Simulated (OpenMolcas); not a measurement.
# Multiconfigurational calculation, with input and output: Ni³⁺

Ni³⁺, among 6 point charges of −2.2 e at 1.67 Å, trigonal prism (D3h), axial distortion 0.86, whose field is part of the energies. Computed at this level: state-averaged CASSCF, active space 7 electrons in the shell 3d, basis ANO-RCC-VDZP, DKH2 scalar Hamiltonian, spin-orbit coupling by RASSI with atomic mean-field integrals (OpenMolcas).

## Input file
```
&GATEWAY
Coord
1

Ni 0.0 0.0 0.0
Basis=ANO-RCC-VDZP
Group=NoSym
NoMove
AngMom=0.0 0.0 0.0
AMFI
XField
6 Angstrom 0
1.122335 0.000000 1.236635 -2.200000
-0.561167 0.971970 1.236635 -2.200000
-0.561167 -0.971970 1.236635 -2.200000
1.122335 0.000000 -1.236635 -2.200000
-0.561167 0.971970 -1.236635 -2.200000
-0.561167 -0.971970 -1.236635 -2.200000
&SEWARD
&RASSCF
FileOrb=start.orb
Symmetry=1
Spin=4
nActEl=7 0 0
Inactive=9
Ras2=5
CIRoot=10 10 1
SDav=10
CIMx=300
Iter=120 100
PrWF=0.3
OrbListing=Nothing
MaxOrb=0
SupSym
1
10 10 11 12 13 14 23 24 25 26 27
>>> COPY $Project.JobIph JOB001
&RASSCF
FileOrb=start.orb
Symmetry=1
Spin=2
nActEl=7 0 0
Inactive=9
Ras2=5
CIRoot=40 40 1
SDav=40
CIMx=300
Iter=120 100
PrWF=0.3
OrbListing=Nothing
MaxOrb=0
SupSym
1
10 10 11 12 13 14 23 24 25 26 27
>>> COPY $Project.JobIph JOB002
&RASSI
NrOfJobIphs=2 10 40
1 2 3 4 5 6 7 8 9 10
1 2 3 4 5 6 7 8 9 10 11 12 13 14 15 16 17 18 19 20 21 22 23 24 25 26 27
28 29 30 31 32 33 34 35 36 37 38 39 40
IphNames
JOB001
JOB002
EJob
SpinOrbit
DIPRint=1.0
SOCoupling=1000.0
Subsets=2
Property=9
'ANGMOM' 1 'ANGMOM' 2 'ANGMOM' 3 'MLTPL  1' 1 'MLTPL  1' 2 'MLTPL  1' 3
'AMFI' 1 'AMFI' 2 'AMFI' 3
SOProperty=3
'ANGMOM' 1 'ANGMOM' 2 'ANGMOM' 3
```

The file start.orb holds starting orbitals from an earlier step. A driver script formed the levels outside the program, from RASSI's spin-orbit matrix and the active-space energies, averaged over the components of each term or state.

Run as:
```bash
OMP_NUM_THREADS=1 MOLCAS_MEM=1689 MOLCAS_PROJECT=a pymolcas a.inp > a.log  # once for each step of the input, in one work folder
```

## Output (extracts)
```
--- SEWARD ---
Basis set label: NI.ANO-RCC...5S4P2D1F.

      Electronic valence basis set:
      ------------------
      Associated Effective Charge  28.000000 au
      Associated Actual Charge     28.000000 au
      Nuclear Model: Point charge

      Shell  nPrim  nBasis  Cartesian Spherical Contaminant
         s      21       5        X
         p      15       4        X
         d      10       2                 X
         f       6       1                 X
                  Relativistic Douglas-Kroll-Hess integrals:
                    - DKH order of Hamiltonian: 2
                    - DKH order of Properties : 0
                  Atomic mean-field integrals
--- RASSCF ---
Wave function specifications:
      -----------------------------

      Number of closed shell electrons          18
      Number of electrons in active shells       7
      Max number of holes in RAS1 space          0
      Max nr of electrons in RAS3 space          0
      Number of inactive orbitals                9
      Number of active orbitals                  5
      Number of secondary orbitals              20
      Spin quantum number                      1.5
      State symmetry                             1
Orbital specifications:
      -----------------------

      Symmetry species                           1
                                                 a
      Frozen orbitals                            0
      Inactive orbitals                          9
      Active orbitals                            5
      RAS1 orbitals                              0
      RAS2 orbitals                              5
      RAS3 orbitals                              0
      Secondary orbitals                        20
      Deleted orbitals                           0
      Number of basis functions                 34
      Number of CSFs                            10
      Number of root(s) required                10
      Iter CI   SX   CI       RASSCF       Energy    max ROT     max BLB   max BLB  Level Ln srch  Step   QN
          iter iter root      energy       change     param      element    value   shift minimum  type update
 Nr of preliminary CI iterations:   1
      Total energies have been shifted. Add                -1000.00 au
        1   1    7    0  -529.11758174    0.00E+00   1.70E-01*  11  24 1  6.68E-01*  0.00   0.00    SX    NO
        2   1    7    0  -529.40662829   -2.89E-01* -9.63E-02    7  20 1  4.30E-01*  0.00   0.00    SX    NO
        3   1    7    0  -529.44518847   -3.86E-02* -7.04E-02    9  22 1 -2.46E-01*  0.00   0.00    SX    NO
        4   1    7    0  -529.46787681   -2.27E-02*  5.55E-02    7  20 1  1.97E-01*  0.00   0.00    SX    NO
        5   1    6    0  -529.47687580   -9.00E-03* -2.24E-02    9  22 1 -1.53E-01*  0.00   0.55    LS   YES
        6   1    6    0  -529.49493920   -1.81E-02*  2.73E-03   11  24 1  1.29E-02*  0.00   1.11    QN   YES
        7   1    5    0  -529.49511780   -1.79E-04*  7.91E-05    7  20 1  1.09E-03*  0.00   0.97    QN   YES
        8   1    4    0  -529.49511818   -3.88E-07*  1.20E-05    7  20 1  1.07E-04*  0.00   1.09    QN   YES
        9   1    3    0  -529.49511819   -5.04E-09   1.12E-06   11  24 1  3.95E-06   0.00   1.04    QN   YES
      Convergence after  9 iterations
       10   1    3    0  -529.49511819   -1.36E-11   1.12E-06    9  22 1 -3.14E-07   0.00   1.04    QN   YES
      Natural orbitals and occupation numbers for root  1
      sym 1:   1.900434   1.099566   1.000000   1.099566   1.900434
      Natural orbitals and occupation numbers for root  2
      sym 1:   2.000000   1.000000   2.000000   1.000000   1.000000
      Natural orbitals and occupation numbers for root  3
      sym 1:   1.000000   1.000000   2.000000   1.000000   2.000000
::    RASSCF root number  1 Total energy:  -1529.55556087
::    RASSCF root number  2 Total energy:  -1529.53995129
::    RASSCF root number  3 Total energy:  -1529.53995128
::    RASSCF root number  4 Total energy:  -1529.53939170
::    RASSCF root number  5 Total energy:  -1529.53939170
::    RASSCF root number  6 Total energy:  -1529.52038419
::    RASSCF root number  7 Total energy:  -1529.52038418
::    RASSCF root number  8 Total energy:  -1529.42840475
::    RASSCF root number  9 Total energy:  -1529.38388098
::    RASSCF root number 10 Total energy:  -1529.38388095
--- RASSCF ---
Wave function specifications:
      -----------------------------

      Number of closed shell electrons          18
      Number of electrons in active shells       7
      Max number of holes in RAS1 space          0
      Max nr of electrons in RAS3 space          0
      Number of inactive orbitals                9
      Number of active orbitals                  5
      Number of secondary orbitals              20
      Spin quantum number                      0.5
      State symmetry                             1
Orbital specifications:
      -----------------------

      Symmetry species                           1
                                                 a
      Frozen orbitals                            0
      Inactive orbitals                          9
      Active orbitals                            5
      RAS1 orbitals                              0
      RAS2 orbitals                              5
      RAS3 orbitals                              0
      Secondary orbitals                        20
      Deleted orbitals                           0
      Number of basis functions                 34
      Number of CSFs                            40
      Number of root(s) required                40
      Iter CI   SX   CI       RASSCF       Energy    max ROT     max BLB   max BLB  Level Ln srch  Step   QN
          iter iter root      energy       change     param      element    value   shift minimum  type update
 Nr of preliminary CI iterations:   1
      Total energies have been shifted. Add                -1000.00 au
        1   1    4    0  -529.35640636    0.00E+00   6.42E-03   13  26 1 -1.80E-02*  0.00   0.00    SX    NO
        2   1    6    0  -529.35662923   -2.23E-04* -4.25E-03    7  20 1 -1.72E-02*  0.00   0.00    SX    NO
        3   1    6    0  -529.35668454   -5.53E-05*  3.69E-03    9  22 1  1.18E-02*  0.00   0.00    SX    NO
        4   1    6    0  -529.35671967   -3.51E-05* -3.04E-03    8  21 1 -1.02E-02*  0.00   0.00    SX    NO
        5   1    6    0  -529.35674436   -2.47E-05*  1.37E-03    8  21 1  8.41E-03*  0.00   0.55    LS   YES
        6   1    4    0  -529.35679888   -5.45E-05* -9.53E-06   12  25 1 -4.46E-05   0.00   1.01    QN   YES
        7   1    3    0  -529.35679888   -2.21E-09  -4.25E-07    7  20 1 -3.45E-06   0.00   1.02    QN   YES
      Convergence after  7 iterations
        8   1    3    0  -529.35679888   -5.46E-12  -4.25E-07    8  21 1 -5.78E-07   0.00   1.02    QN   YES
      Natural orbitals and occupation numbers for root  1
      sym 1:   1.912617   0.175702   1.961903   1.044985   1.904794
      Natural orbitals and occupation numbers for root  2
      sym 1:   1.912617   1.044985   1.961903   0.175702   1.904794
      Natural orbitals and occupation numbers for root  3
      sym 1:   1.932427   1.027970   1.079206   1.027970   1.932427
::    RASSCF root number  1 Total energy:  -1529.47038947
::    RASSCF root number  2 Total energy:  -1529.47038945
::    RASSCF root number  3 Total energy:  -1529.46494824
::    RASSCF root number  4 Total energy:  -1529.45663377
::    RASSCF root number  5 Total energy:  -1529.45167214
::    RASSCF root number  6 Total energy:  -1529.45167214
::    RASSCF root number  7 Total energy:  -1529.44840134
::    RASSCF root number  8 Total energy:  -1529.44840132
::    RASSCF root number  9 Total energy:  -1529.43644899
::    RASSCF root number 10 Total energy:  -1529.43644899
::    RASSCF root number 11 Total energy:  -1529.43171764
::    RASSCF root number 12 Total energy:  -1529.43171764
::    RASSCF root number 13 Total energy:  -1529.43072256
::    RASSCF root number 14 Total energy:  -1529.43072256
::    RASSCF root number 15 Total energy:  -1529.42232103
::    RASSCF root number 16 Total energy:  -1529.42232103
::    RASSCF root number 17 Total energy:  -1529.40597293
::    RASSCF root number 18 Total energy:  -1529.40597292
::    RASSCF root number 19 Total energy:  -1529.39661608
::    RASSCF root number 20 Total energy:  -1529.39661608
::    RASSCF root number 21 Total energy:  -1529.39364424
::    RASSCF root number 22 Total energy:  -1529.37023611
::    RASSCF root number 23 Total energy:  -1529.37023609
::    RASSCF root number 24 Total energy:  -1529.36166071
::    RASSCF root number 25 Total energy:  -1529.34514964
::    RASSCF root number 26 Total energy:  -1529.34514964
::    RASSCF root number 27 Total energy:  -1529.33486696
::    RASSCF root number 28 Total energy:  -1529.33486696
::    RASSCF root number 29 Total energy:  -1529.30055159
::    RASSCF root number 30 Total energy:  -1529.30055159
--- RASSI ---
SPIN-FREE ENERGIES:
  (Shifted by EMIN (a.u.) =      -1529.5555608711)

 SF State       Relative EMIN(au)   Rel lowest level(eV)    D:o, cm**(-1)      L_eff

     1             0.0000000000        0.0000000000              0.0000         2.2
     2             0.0156095817        0.4247583575           3425.9072         3.0
     3             0.0156095863        0.4247584813           3425.9082         3.0
     4             0.0161691717        0.4399855770           3548.7230         3.0
     5             0.0161691717        0.4399855770           3548.7230         3.0
     6             0.0351766823        0.9572062877           7720.3894         2.9
     7             0.0351766894        0.9572064825           7720.3909         2.9
    11             0.0851713982        2.3176318134          18692.9612         4.0
    12             0.0851714249        2.3176325407          18692.9671         4.0
    13             0.0906126349        2.4656954079          19887.1746         4.8
    14             0.0989271035        2.6919436225          21711.9896         3.9
    15             0.1038887357        2.8269565145          22800.9420         3.9
    16             0.1038887357        2.8269565145          22800.9420         3.9
    17             0.1071595313        2.9159593951          23518.7986         4.2
    18             0.1071595529        2.9159599834          23518.8034         4.2
    19             0.1191118790        3.2411993464          26142.0357         4.0
    20             0.1191118797        3.2411993663          26142.0359         4.0
    21             0.1238432336        3.3699460637          27180.4480         4.1
    22             0.1238432336        3.3699460637          27180.4480         4.1
    23             0.1248383145        3.3970235946          27398.8431         4.2
    24             0.1248383145        3.3970235946          27398.8431         4.2
     8             0.1271561216        3.4600943383          27907.5429         2.2
    25             0.1332398387        3.6256407135          29242.7645         2.3
    26             0.1332398398        3.6256407443          29242.7647         2.3
    27             0.1495879458        4.0704953705          32830.7593         3.6
    28             0.1495879467        4.0704953946          32830.7595         3.6
    29             0.1589447888        4.3251080406          34884.3489         4.8
    30             0.1589447888        4.3251080406          34884.3489         4.8
    31             0.1619166282        4.4059759095          35536.5923         1.6
     9             0.1716798955        4.6716479469          37679.3818         1.3
    10             0.1716799255        4.6716487630          37679.3884         1.3
    32             0.1853247655        5.0429437740          40674.0846         2.4
    33             0.1853247806        5.0429441870          40674.0879         2.4
    34             0.1939001626        5.2762922169          42556.1667         2.1
    35             0.2104112293        5.7255812305          46179.9270         4.8
    36             0.2104112293        5.7255812305          46179.9270         4.8
    37             0.2206939075        6.0053871586          48436.7140         5.0
    38             0.2206939075        6.0053871586          48436.7140         5.0
    39             0.2550092821        6.9391560706          55968.0682         2.9
    40             0.2550092840        6.9391561241          55968.0686         2.9
Eigenvalues of complex Hamiltonian:
   -----------------------------------
  (Shifted by EMIN (a.u.) =      -1529.5555608711)

 SO State       Relative EMIN(au)   Rel lowest level(eV)    D:o, cm**(-1)     J-value

     1            -0.0006893178        0.0000000000              0.0000         3.0
     2            -0.0006893178        0.0000000000              0.0000         3.0
     3            -0.0005829280        0.0028950143             23.3499         2.6
     4            -0.0005829280        0.0028950143             23.3499         2.6
     5             0.0103026885        0.2991077290           2412.4665         3.1
     6             0.0103026885        0.2991077290           2412.4665         3.1
     7             0.0107337223        0.3108367549           2507.0675         1.7
     8             0.0107337223        0.3108367549           2507.0675         1.7
     9             0.0121890617        0.3504385578           2826.4776         3.5
    10             0.0121890617        0.3504385578           2826.4776         3.5
    11             0.0148055532        0.4216369197           3400.7311         3.4
    12             0.0148055532        0.4216369197           3400.7311         3.4
    13             0.0160755838        0.4561962120           3679.4706         1.4
    14             0.0160755838        0.4561962120           3679.4706         1.4
    15             0.0180941036        0.5111229331           4122.4845         2.9
    16             0.0180941036        0.5111229331           4122.4845         2.9
    17             0.0192585625        0.5428094734           4378.0537         1.6
    18             0.0192585625        0.5428094734           4378.0537         1.6
    19             0.0219080784        0.6149064752           4959.5552         1.3
    20             0.0219080784        0.6149064752           4959.5552         1.3
    21             0.0339242444        0.9418830091           7596.7988         2.7
    22             0.0339242444        0.9418830091           7596.7988         2.7
    23             0.0352523606        0.9780228913           7888.2866         2.8
    24             0.0352523606        0.9780228913           7888.2866         2.8
    25             0.0361280825        1.0018524985           8080.4853         2.9
    26             0.0361280825        1.0018524985           8080.4853         2.9
    27             0.0365646617        1.0137324247           8176.3034         2.8
    28             0.0365646617        1.0137324247           8176.3034         2.8
    29             0.0822393970        2.2566052871          18200.7491         3.9
    30             0.0822393970        2.2566052871          18200.7491         3.9
    31             0.0861786342        2.3637973937          19065.3117         4.0
    32             0.0861786342        2.3637973937          19065.3117         4.0
    33             0.0900941981        2.4703453161          19924.6787         5.0
    34             0.0900941981        2.4703453161          19924.6787         5.0
    35             0.1000163798        2.7403416335          22102.3458         3.7
    36             0.1000163798        2.7403416335          22102.3458         3.7
    37             0.1008144600        2.7620585025          22277.5042         3.8
    38             0.1008144600        2.7620585025          22277.5042         3.8
    39             0.1038571433        2.8448541340          22945.2960         3.5
    40             0.1038571433        2.8448541340          22945.2960         3.5
    41             0.1084482758        2.9697852122          23952.9331         4.0
Weights of the five most important spin-orbit-free states for each spin-orbit state.

 SO State  Total energy (au)           Spin-free states, spin, and weights
 -------------------------------------------------------------------------------------------------------
    1        -0.000689       1 1.5  0.9843    6 1.5  0.0065    7 1.5  0.0065   14 0.5  0.0008   12 0.5  0.0004
    2        -0.000689       1 1.5  0.9843    6 1.5  0.0065    7 1.5  0.0065   14 0.5  0.0008   12 0.5  0.0004
    3        -0.000583       1 1.5  0.9897    7 1.5  0.0030    6 1.5  0.0030   11 0.5  0.0009   12 0.5  0.0009
    4        -0.000583       1 1.5  0.9897    7 1.5  0.0030    6 1.5  0.0030   11 0.5  0.0009   12 0.5  0.0009
    5         0.010303       2 1.5  0.3456    3 1.5  0.3456    4 1.5  0.1532    5 1.5  0.1532   22 0.5  0.0010
    6         0.010303       2 1.5  0.3456    3 1.5  0.3456    4 1.5  0.1532    5 1.5  0.1532   21 0.5  0.0010
    7         0.010734       5 1.5  0.4989    4 1.5  0.4989   23 0.5  0.0010   24 0.5  0.0010   35 0.5  0.0001
    8         0.010734       4 1.5  0.4989    5 1.5  0.4989   24 0.5  0.0010   23 0.5  0.0010   35 0.5  0.0001
    9         0.012189       2 1.5  0.3797    3 1.5  0.3797    5 1.5  0.1103    4 1.5  0.1103    6 1.5  0.0089
   10         0.012189       2 1.5  0.3797    3 1.5  0.3797    5 1.5  0.1103    4 1.5  0.1103    6 1.5  0.0089
   11         0.014806       3 1.5  0.4161    2 1.5  0.4161    4 1.5  0.0682    5 1.5  0.0682    6 1.5  0.0139
   12         0.014806       3 1.5  0.4161    2 1.5  0.4161    5 1.5  0.0682    4 1.5  0.0682    6 1.5  0.0139
```

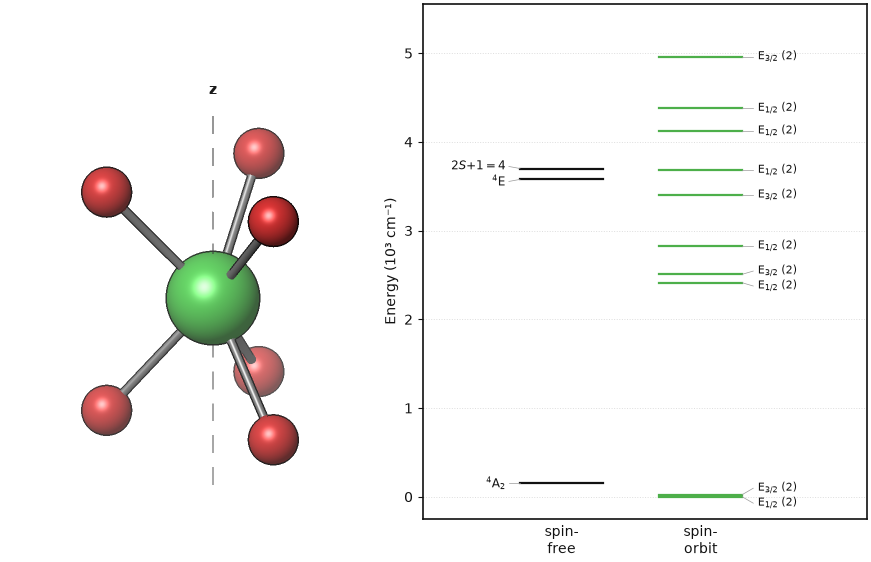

*Ni³⁺ (3d⁷) among 6 point charges of −2.2 e at 1.67 Å, arranged as: trigonal prism (D3h), axial distortion 0.86, with its levels. Labels give the representation in O, Td, D4 or D3 as the site allows (double group for half-integer spin) where it could be assigned and, in brackets, the degeneracy; spin-free states, where drawn, share the zero of the spin-orbit levels.*

The ground level is E₁/₂, a Kramers doublet, 100 % from states of spin multiplicity 4. Its principal g values are 1.99, 4.46 and 4.46, easy-plane. The next level lies at 23 cm⁻¹ (E₃/₂). The lowest spin-free state is ⁴A₂; of the same spin there follows at 3,430 cm⁻¹ (⁴E) above it.

## Results in brief

- outcome: converged
- energy of the lowest spin-free term: −1529.55556 hartree
- energy of the lowest spin-orbit level: −1529.55625 hartree
- largest spread among components of a term: 0.0 cm⁻¹
- hardware: 1 thread of Arm Neoverse V2, 24 GiB of memory available, shared host
- wall time: 8.6 s

## Notes

Without dynamic correlation the splittings between terms come out too large, often by 20 to 50 %. To bear in mind: point charges lack covalency, field too small at true ligand charges; small active space favours high spin, ground spin may be wrong.
